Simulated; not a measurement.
# Bands by layer and vacuum level of bilayer MgAl2S4, part 3 of 4

Wanted: the bands by layer, the work function or ionisation potential, and valence spectra of bilayer MgAl2S4.

DFT, PBEsol, plane-wave PAW, default files, scalar-relativistic (the session's first sound run).

So far, gap on the k-mesh (eV): step 3 (relaxation) 1.91.

**4. Bands by layer**

The main run: bands along the zone's path, each state's share in the top and middle regions, the DOS and the planar potential.

File input.yaml:

```yaml
crystal:
  lattice:
    - [3.6430513135, 0.0, 0.0]
    - [-1.8215256567, 3.1549749848, 0.0]
    - [0.0, 0.0, 36.999510859]
  atoms:
    - { symbol: S, position: [0.3333333333, 0.6666666667, 0.7826595785] }
    - { symbol: Al, position: [0.0, 0.0, 0.756091242] }
    - { symbol: S, position: [0.0, 0.0, 0.6979105194] }
    - { symbol: Mg, position: [0.3333333333, 0.6666666667, 0.6611133029] }
    - { symbol: S, position: [0.6666666667, 0.3333333333, 0.624343517] }
    - { symbol: Al, position: [0.6666666667, 0.3333333333, 0.5661957358] }
    - { symbol: S, position: [0.3333333333, 0.6666666667, 0.5398924891] }
    - { symbol: S, position: [0.6666666667, 0.3333333333, 0.4601075109] }
    - { symbol: Al, position: [0.3333333333, 0.6666666667, 0.4338042642] }
    - { symbol: S, position: [0.3333333333, 0.6666666667, 0.375656483] }
    - { symbol: Mg, position: [0.6666666667, 0.3333333333, 0.3388866971] }
    - { symbol: S, position: [0.0, 0.0, 0.3020894806] }
    - { symbol: Al, position: [0.0, 0.0, 0.243908758] }
    - { symbol: S, position: [0.6666666667, 0.3333333333, 0.2173404215] }
kpoints:
  mp_grid: { grid: [12, 12, 1] }
scf:
  occupations: { method: fermi_dirac, width: 0.02 }
  n_extra_bands: 15
hamiltonian:
  xc: pbesol
  pseudopotentials: { kind: paw }
output:
  forces: true
  write_potential: true
  volumetric_format: []
  efg: { contact_densities: true }
  dos:
    projected: true
    de: 0.05
    e_range: [-30, 12]
    method: { smearing: { sigma: 0.12, scheme: gaussian } }
  eigenstates:
    kpoints:
      - [0.33333333, 0.33333333, 0.0]
      - [0.3125, 0.3125, 0.0]
      - [0.29166667, 0.29166667, 0.0]
      - [0.27083333, 0.27083333, 0.0]
      - [0.25, 0.25, 0.0]
      - [0.22916667, 0.22916667, 0.0]
      # [... 30 more points ...]
      - [0.375, 0.25, 0.0]
      - [0.35416667, 0.29166667, 0.0]
    e_range: [-8.0, 6.0]
    unfold:
      supercell_matrix: [[1, 0, 0], [0, 1, 0], [0, 0, 1]]
      layers:
        axis: 3
        edges: [0.109231, 0.272999, 0.44434, 0.55566, 0.726999, 0.890768]
```

Command:

```bash
$ dft run input.yaml --threads 4 --pin off --max-ram 12288MiB --backend cpu --events-out ev --progress --plain --runs-dir out
```

Numbers of over 12 decimals in the logs are rounded to 6 here.

The log of the run:

```text
[...]
Crystal: 14 atoms, lattice volume = 425.263 Å³
Basis set: ecut = 420 eV, 8187 PW (Γ), exchange–correlation on 50×50×500 points (8 copies of the dense FFT grid, shifted against one another)
Bands: 55, of which v1, the nominal top of the filled ones, is band 40 counted from 1 (39 counted from 0)
Symmetry: 12 space group operations
[...]
k-points: 19 of 144
[...]
SCF iter   1: F=—  HF=-13017.806838 eV  |F-HF|=—  |Δ(HF+E_count)|=         —  Δρ=3.14e-3  dr2=6.83e-2  ethr=1.77e-3  ⟨swp⟩=9.7  Hψ=5862  notcnv=0  defer=11
[...]
SCF iter   8: F=-13017.788810 eV  HF=-13017.788810 eV  |F-HF|=1.43e-8  |Δ(HF+E_count)|=   1.36e-7  Δρ=1.37e-6  dr2=1.28e-8  ethr=1.25e-10  ⟨swp⟩=20.6  Hψ=9024  notcnv=0
SCF 1 converged in 8 iterations: F = -13017.788810 eV  dr2 = 1.28e-8
[...]
NSCF: frozen V_eff on 38 k-points
SCF converged after 8 iterations
Free energy (F): -13017.788810 eV
[...]
Internal energy: -13017.788810 eV  (E = F + TS)
E sigma→0 (E₀):  -13017.788810 eV
Fermi energy:    2.664052 eV
[...]
--- Forces (eV/Å), atoms counted from 1 ---
  atom   1  S     -0.00000000     0.00000000     0.07514712
  atom   2  Al     0.00000000    -0.00000000     0.05411291
  atom   3  S     -0.00000000    -0.00000000     0.02641565
  atom   4  Mg    -0.00000000    -0.00000000     0.00726074
  atom   5  S     -0.00000000     0.00000000    -0.00762704
  atom   6  Al     0.00000000     0.00000000    -0.00040741
  atom   7  S      0.00000000    -0.00000000    -0.01212792
  atom   8  S     -0.00000000     0.00000000     0.01212792
  atom   9  Al     0.00000000    -0.00000000     0.00040741
  atom  10  S      0.00000000    -0.00000000     0.00762704
  atom  11  Mg     0.00000000     0.00000000    -0.00726074
  atom  12  S     -0.00000000     0.00000000    -0.02641565
  atom  13  Al     0.00000000     0.00000000    -0.05411291
  atom  14  S      0.00000000    -0.00000000    -0.07514712
  max |Σ_I F_I| component: 2.77e-17 eV/Å
--- PAW observables at the nuclei: V_zz in 10²¹ V/m², potentials from the cell's mean, atoms counted from 1 ---
  atom   1  S  V_zz =    -7.157552   η = 0.0000   by run symmetry: allowed
            electrostatic potential = -1627.131674 V   contact ρ = 19698.990139 e/Å³
  atom   2  Al V_zz =    -2.647762   η = 0.0000   by run symmetry: allowed
            electrostatic potential = -1221.746526 V   contact ρ = 10041.633284 e/Å³
  atom   3  S  V_zz =    +8.169819   η = 0.0000   by run symmetry: allowed
            electrostatic potential = -1628.846615 V   contact ρ = 19696.733262 e/Å³
  atom   4  Mg V_zz =    -0.126755   η = 0.0000   by run symmetry: allowed
            electrostatic potential = -1096.889773 V   contact ρ = 7762.504863 e/Å³
  atom   5  S  V_zz =    +8.122908   η = 0.0000   by run symmetry: allowed
            electrostatic potential = -1628.845012 V   contact ρ = 19696.734464 e/Å³
  atom   6  Al V_zz =    -2.603843   η = 0.0000   by run symmetry: allowed
            electrostatic potential = -1221.743673 V   contact ρ = 10041.644771 e/Å³
  atom   7  S  V_zz =    -7.136593   η = 0.0000   by run symmetry: allowed
            electrostatic potential = -1627.107242 V   contact ρ = 19699.137561 e/Å³
  atom   8  S  V_zz =    -7.136593   η = 0.0000   by run symmetry: allowed
            electrostatic potential = -1627.107242 V   contact ρ = 19699.137561 e/Å³
  atom   9  Al V_zz =    -2.603843   η = 0.0000   by run symmetry: allowed
            electrostatic potential = -1221.743673 V   contact ρ = 10041.644771 e/Å³
  atom  10  S  V_zz =    +8.122908   η = 0.0000   by run symmetry: allowed
            electrostatic potential = -1628.845012 V   contact ρ = 19696.734464 e/Å³
  atom  11  Mg V_zz =    -0.126755   η = 0.0000   by run symmetry: allowed
            electrostatic potential = -1096.889773 V   contact ρ = 7762.504863 e/Å³
  atom  12  S  V_zz =    +8.169819   η = 0.0000   by run symmetry: allowed
            electrostatic potential = -1628.846615 V   contact ρ = 19696.733262 e/Å³
  atom  13  Al V_zz =    -2.647762   η = 0.0000   by run symmetry: allowed
            electrostatic potential = -1221.746526 V   contact ρ = 10041.633284 e/Å³
  atom  14  S  V_zz =    -7.157552   η = 0.0000   by run symmetry: allowed
            electrostatic potential = -1627.131674 V   contact ρ = 19698.990139 e/Å³
--- Band table (eV; the first three rows and the last of 19) ---
  k-point 0: bands = [... 36 lower, 1.7003, 1.7003, 1.7010, 1.7010, 3.9328, 4.0574, 4.2104, 4.2252, ... 11 higher]
  k-point 1: bands = [... 36 lower, 1.4121, 1.4410, 1.6731, 1.6745, 4.3225, 4.4271, 4.5762, 4.5887, ... 11 higher]
  k-point 2: bands = [... 36 lower, 0.9635, 0.9669, 1.5817, 1.5850, 4.7908, 4.8654, 4.9537, 5.0340, ... 11 higher]
  k-point 18: bands = [... 36 lower, -0.2839, -0.2802, 0.0238, 0.0238, 4.7783, 5.1109, 5.1109, 5.3397, ... 11 higher]
```

The job ended after 20 s (4 threads of Intel Xeon Platinum 8375C at 2.90GHz (Ice Lake), shared host; peak memory 1.2 GiB).

Numbers from this step:

| Item | Value |
| --- | --- |
| free energy | -13017.7888 eV |
| Fermi energy | 2.664 eV |
| gap on the k-mesh | 1.910 eV |
| zero of energy | valence-band maximum |
| share of occupied states in no projected shell | 0.0113 of the occupied states in the window |
| ionisation potential, upper face | 5.305 eV |
| ionisation potential, lower face | 5.305 eV |

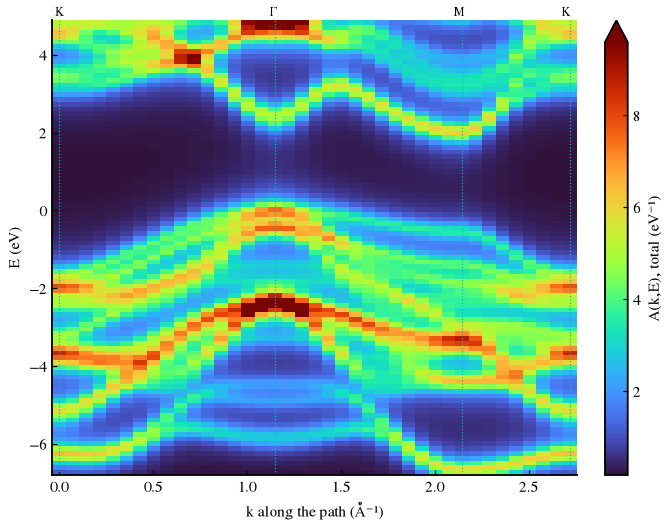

A(k,E), total over k along the path and E. Zero: valence-band maximum.

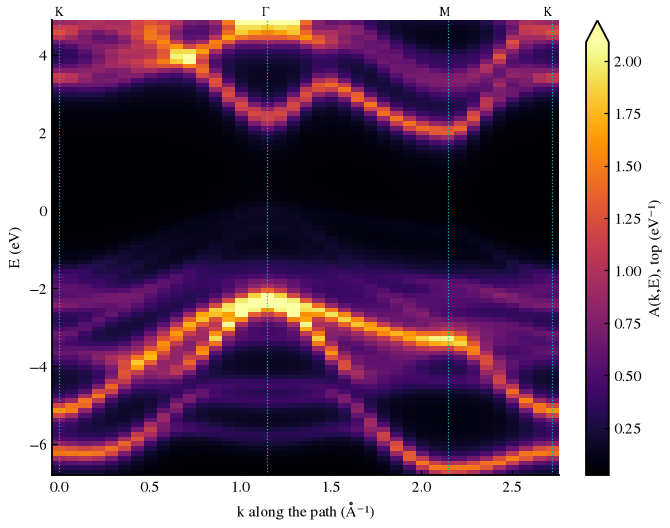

A(k,E), top over k along the path and E. Zero: valence-band maximum.

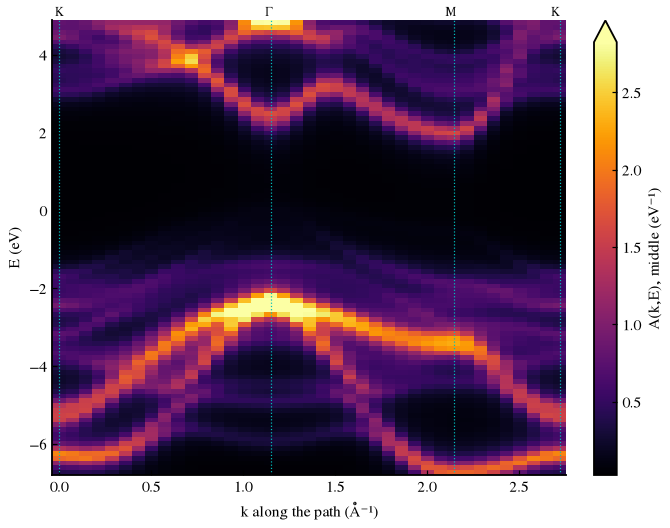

A(k,E), middle over k along the path and E. Zero: valence-band maximum.

Peaks of A(k,E) at the labelled points: for each region the eleven nearest the zero at most, each over 6 % of that point's highest, and the highest may be left out; weight and spread sum the levels within three half widths or 0.3 eV, so near peaks share levels. Peaks of the spectral function, the first 40 of 71 rows:

| point | weight on | E (eV) | A (1/eV) | weight near the peak | rms spread of levels (eV) |
| --- | --- | --- | --- | --- | --- |
| K | total | -6.24 | 6.404 | 4 | 0.044 |
| K | total | -5.14 | 5.78 | 4 | 0.111 |
| K | total | -3.66 | 8.635 | 8 | 0.246 |
| K | total | -3.22 | 5.091 | 6 | 0.211 |
| K | total | -2.4 | 5.086 | 6 | 0.203 |
| K | total | -1.98 | 8.088 | 8 | 0.265 |
| K | total | 3.42 | 4.639 | 4 | 0.2 |
| K | total | 4.52 | 6.453 | 6 | 0.189 |
| K | top | -6.2 | 1.512 | 0.911 | 0.002 |
| K | top | -5.14 | 1.601 | 0.961 | 0.007 |
| K | top | -3.64 | 0.615 | 0.658 | 0.262 |
| K | top | -3.2 | 0.651 | 0.565 | 0.219 |
| K | top | -2.42 | 0.754 | 0.605 | 0.208 |
| K | top | -2 | 0.587 | 0.805 | 0.311 |
| K | top | 3.42 | 1.167 | 0.765 | 0.097 |
| K | top | 4.58 | 1.256 | 1 | 0.149 |
| K | middle | -5.32 | 1.606 | 1.385 | 0.148 |
| K | middle | -5.12 | 1.542 | 1.385 | 0.148 |
| K | middle | -3.66 | 0.665 | 0.752 | 0.28 |
| K | middle | -3.2 | 0.752 | 0.604 | 0.223 |
| K | middle | -2.42 | 0.926 | 0.646 | 0.184 |
| K | middle | -2 | 0.55 | 0.918 | 0.331 |
| K | middle | -1.7 | 0.594 | 0.427 | 0.151 |
| K | middle | 3.08 | 0.582 | 0.564 | 0.258 |
| K | middle | 3.62 | 0.493 | 0.564 | 0.258 |
| K | middle | 4.46 | 0.983 | 0.899 | 0.209 |
| K | middle | 4.86 | 0.811 | 0.899 | 0.209 |
| Γ | total | -5.84 | 2.778 | 2 | 0.096 |
| Γ | total | -4.9 | 2.16 | 2 | 0.226 |
| Γ | total | -4.48 | 2.158 | 2 | 0.226 |
| Γ | total | -3.26 | 2.541 | 2 | 0.309 |
| Γ | total | -2.34 | 12.68 | 10 | 0.193 |
| Γ | total | -1.4 | 2.882 | 2 | 0.236 |
| Γ | total | -0.44 | 7.766 | 8 | 0.225 |
| Γ | total | -0.02 | 7.682 | 8 | 0.225 |
| Γ | total | 2.44 | 5.129 | 4 | 0.12 |
| Γ | top | -5.78 | 0.322 | 0.212 | 0.093 |
| Γ | top | -4.9 | 0.404 | 0.389 | 0.226 |
| Γ | top | -4.48 | 0.416 | 0.389 | 0.226 |
| Γ | top | -3.26 | 0.473 | 0.381 | 0.308 |

The DOS has structure finer than the step of the table below, so its rows give means over 1 eV, whole bins alone (the curve runs from -16.0 to 4.59 eV). Peaks (eV: height): total -12.9: 10.7, -11.5: 14.2, -3.4: 13.2, -1.8: 11.0; S 3p -6.3: 4.93, -3.4: 10.3, -1.8: 10.1, 4.2: 2.11; S 3s -12.9: 8.26, -11.5: 11.8; Al 3p -12.9: 2.03, -3.4: 1.96, 3.3: 2.94, 4.3: 2.21; Al 3s -13.8: 0.711, -6.3: 2.09, 3.4: 1.59, 4.1: 2.48.

* holds the states left over by the projection beside any projected weight of its own. DOS against E, zero at the valence-band maximum; means over each step; values in states/eV/cell:

| E (eV) | total | S 3p | S 3s | Al 3p | Al 3s | Mg 3s | Mg 3p* |
| --- | --- | --- | --- | --- | --- | --- | --- |
| -15 | 3.7e-4 | 0 | 2.3e-4 | 3.4e-5 | 9.7e-5 | 4.7e-6 | 0 |
| -14 | 2.24 | 0.0440 | 1.45 | 0.321 | 0.405 | 0.0182 | 3.1e-6 |
| -13 | 6.19 | 0.0657 | 4.53 | 1.16 | 0.318 | 0.0960 | 1.6e-5 |
| -12 | 5.92 | 0.0641 | 4.66 | 0.700 | 0.208 | 0.266 | 0.0175 |
| -11 | 1.65 | 0.0160 | 1.38 | 0.155 | 0.0805 | 0.0112 | 0.00599 |
| -10 | 0 | 0 | 0 | 0 | 0 | 0 | 0 |
| -9 | 0 | 0 | 0 | 0 | 0 | 0 | 0 |
| -8 | 0 | 0 | 0 | 0 | 0 | 0 | 0 |
| -7 | 1.11 | 0.680 | 0.0263 | 0.113 | 0.272 | 0.00305 | 0.0111 |
| -6 | 5.42 | 3.37 | 0.271 | 0.392 | 1.25 | 0.0955 | 0.0486 |
| -5 | 3.42 | 2.31 | 0.203 | 0.539 | 0.294 | 0.0319 | 0.0368 |
| -4 | 10.5 | 8.08 | 0.300 | 1.52 | 0.171 | 0.357 | 0.112 |
| -3 | 9.38 | 7.77 | 0.246 | 1.06 | 0.0854 | 0.0853 | 0.139 |
| -2 | 9.92 | 9.06 | 0.153 | 0.335 | 0.0725 | 0.101 | 0.199 |
| -1 | 6.36 | 6.04 | 0.0408 | 0.120 | 0.00800 | 0.0174 | 0.131 |
| 0 | 1.87 | 1.79 | 0.00472 | 0.0446 | 2.2e-4 | 0.00191 | 0.0265 |
| 1 | 0 | 0 | 0 | 0 | 0 | 0 | 0 |
| 2 | 1.44 | 0.135 | 0.174 | 0.670 | 0.142 | 0.0434 | 0.271 |
| 3 | 5.92 | 0.998 | 0.559 | 2.16 | 0.952 | 0.114 | 1.14 |
| 4 | 7.29 | 1.69 | 0.392 | 1.70 | 1.83 | 0.119 | 1.55 |

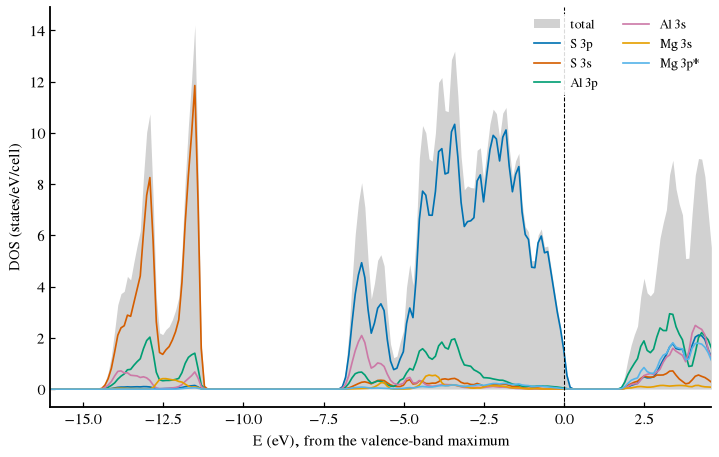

DOS, plotted against E.

Sums over each group's atoms; a table of it gives point samples, which can step over narrow peaks. DOS of the group against E, zero at the valence-band maximum; 7 of 11 lines; values in states/eV:

| E (eV) | other layers: S 3p | other layers: S 3s | layer 3: S 3p | layer 1: S 3p | other layers: Al 3p | other layers: Al 3s | layer 3: S 3s |
| --- | --- | --- | --- | --- | --- | --- | --- |
| -14 | 0.0360 | 1.17 | 0.00329 | 0.00835 | 0.221 | 0.394 | 0.0202 |
| -12 | 0.0366 | 2.40 | 0.0104 | 0.00165 | 0.376 | 0.0911 | 0.747 |
| -10 | 0 | 0 | 0 | 0 | 0 | 0 | 0 |
| -8 | 0 | 0 | 0 | 0 | 0 | 0 | 0 |
| -6 | 1.92 | 0.179 | 0.148 | 0.564 | 0.212 | 0.707 | 0.0173 |
| -4 | 5.98 | 0.187 | 1.06 | 1.12 | 1.01 | 0.0972 | 0.0351 |
| -2 | 7.00 | 0.138 | 1.68 | 0.780 | 0.274 | 0.0605 | 0.0270 |
| 0 | 1.00 | 0.00110 | 0.333 | 0.00681 | 0.0280 | 4.0e-5 | 2.8e-4 |
| 2 | 0.0744 | 0.117 | 0.00463 | 0.0167 | 0.446 | 0.0927 | 0.00285 |
| 4 | 1.24 | 0.284 | 0.174 | 0.326 | 0.874 | 1.51 | 0.0758 |

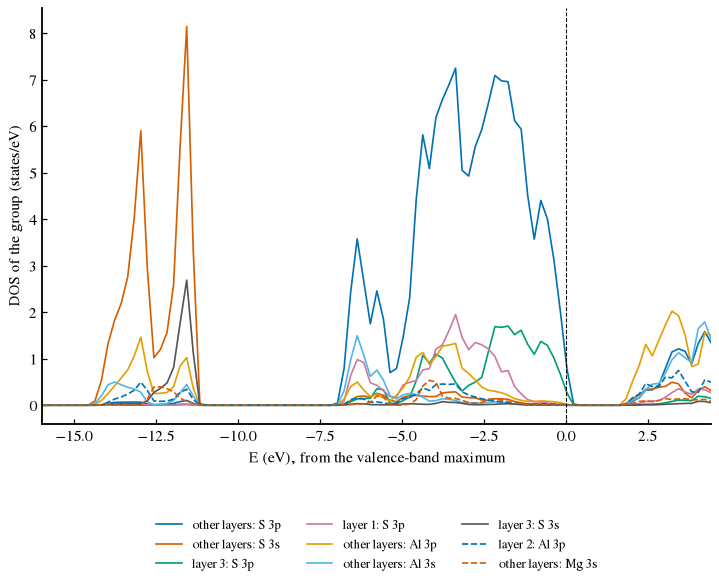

DOS of the group, plotted against E.

This run's widths, added to any smearing of the DOS itself: Gaussian 0.2 eV, Lorentzian 0.2 eV plus 0.03 an eV of depth. Table of intensity by binding energy, zero at the valence-band maximum; values in % of the maximum within 13 eV:

| binding energy (eV) | 21.2 eV | 60 eV | 250 eV | 1486.7 eV | 5950 eV |
| --- | --- | --- | --- | --- | --- |
| 0 | 11.3 | 4.03 | 8.90 | 6.55 | 1.70 |
| 2 | 79.3 | 56.4 | 71.0 | 38.1 | 11.0 |
| 4 | 78.0 | 71.8 | 76.9 | 38.7 | 13.6 |
| 6 | 36.6 | 43.3 | 41.9 | 25.8 | 13.7 |
| 8 | 1.73 | 2.45 | 2.46 | 2.33 | 1.74 |
| 10 | 0.553 | 2.45 | 2.78 | 5.33 | 5.15 |
| 12 | - | 21.3 | 28.8 | 72.3 | 73.7 |
| 14 | - | 33.4 | 26.5 | 38.4 | 34.1 |
| 16 | - | - | - | - | - |

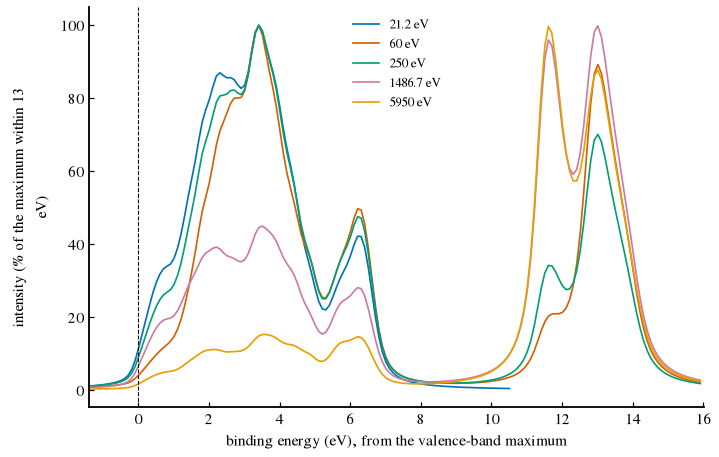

Intensity, plotted against binding energy.

Maxima picked by a test of local sharpness, so broad peaks and shoulders can be missing; peaks within 0.45 eV of a curve's cut are left out. Valence peaks, by row:

| photon energy (eV) | binding energy (eV) | height (% of the maximum within 13 eV) | main shell | its share (%) |
| --- | --- | --- | --- | --- |
| 21.2 | 6.237 | 42.51 | S 3p | 95.39 |
| 21.2 | 3.437 | 100 | S 3p | 99.4 |
| 21.2 | 2.287 | 87.01 | S 3p | 99.67 |
| 60 | 12.99 | 89.21 | S 3s | 93.41 |
| 60 | 6.237 | 50.05 | S 3p | 77.66 |
| 60 | 3.387 | 100 | S 3p | 90.39 |
| 250 | 12.99 | 70.17 | S 3s | 93.63 |
| 250 | 11.64 | 34.37 | S 3s | 89.61 |
| 250 | 6.237 | 47.82 | S 3p | 79.95 |
| 250 | 3.437 | 100 | S 3p | 92.18 |
| 250 | 2.687 | 82.36 | S 3p | 94.98 |
| 1487 | 12.99 | 100 | S 3s | 96.55 |
| 1487 | 11.64 | 96.31 | S 3s | 96.7 |
| 1487 | 6.237 | 28.23 | S 3p | 48.08 |
| 1487 | 3.487 | 44.99 | S 3p | 77.7 |
| 1487 | 2.187 | 39.21 | S 3p | 87.82 |
| 5950 | 12.99 | 87.83 | S 3s | 97.53 |
| 5950 | 11.64 | 100 | S 3s | 97.93 |
| 5950 | 6.237 | 14.67 | Al 3s | 49.31 |
| 5950 | 3.537 | 15.29 | S 3s | 46.63 |
| 5950 | 2.137 | 11.15 | S 3p | 61.03 |

The planar mean, electrostatic potential oscillates, so the rows of the table below give means over windows of 2 Å about each position, cut where the curve ends. Its maxima inside the range that stand out by 2 % of the span (Å: eV): 10.2: 2.61, 11.8: -2.77, 13.2: -2.71, 14.8: 2.53, 18.5: 4.51, 22.2: 2.53, 23.8: -2.71, 25.2: -2.77, 26.8: 2.61. Its minima: 8.4: -8.98, 11.4: -4.17, 12.6: -7.21, 13.6: -4.15, 16.7: -9.09, 20.3: -9.09, 23.4: -4.15, 24.4: -7.21, 25.6: -4.17, 28.6: -8.98.

From the valence-band maximum. Planar mean, electrostatic potential against z; means over each step:

| z (Å) | planar mean, electrostatic potential (eV) |
| --- | --- |
| 0 | 5.30 |
| 2 | 5.30 |
| 4 | 5.30 |
| 6 | 5.03 |
| 8 | -4.61 |
| 10 | -0.837 |
| 12 | -4.58 |
| 14 | -1.89 |
| 16 | -4.40 |
| 18 | 0.740 |
| 20 | -4.95 |
| 22 | -0.819 |
| 24 | -4.59 |
| 26 | -1.67 |
| 28 | -4.69 |
| 30 | 1.50 |
| 32 | 5.29 |
| 34 | 5.30 |
| 36 | 5.30 |

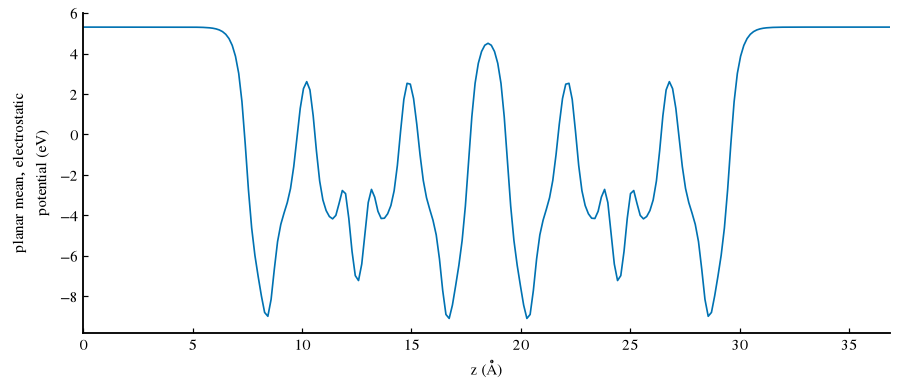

Planar mean, electrostatic potential against z.

(Continued in part 4 of 4.)

[Logs are printed without paths, hosts, clocks, repeated set-up lines and the standing remarks that a program may print on its own settings, such as how far it seeks lower states.]

[Hosts, paths, dates, database ids (printed as entryN), source tags and the programs' standing remarks are cut or masked in the printed files.]

[Maps of the electrostatic potential energy from the program leave out the sawtooth potential of an applied field or a dipole correction, so their vacuum need not be flat; work functions include it.]
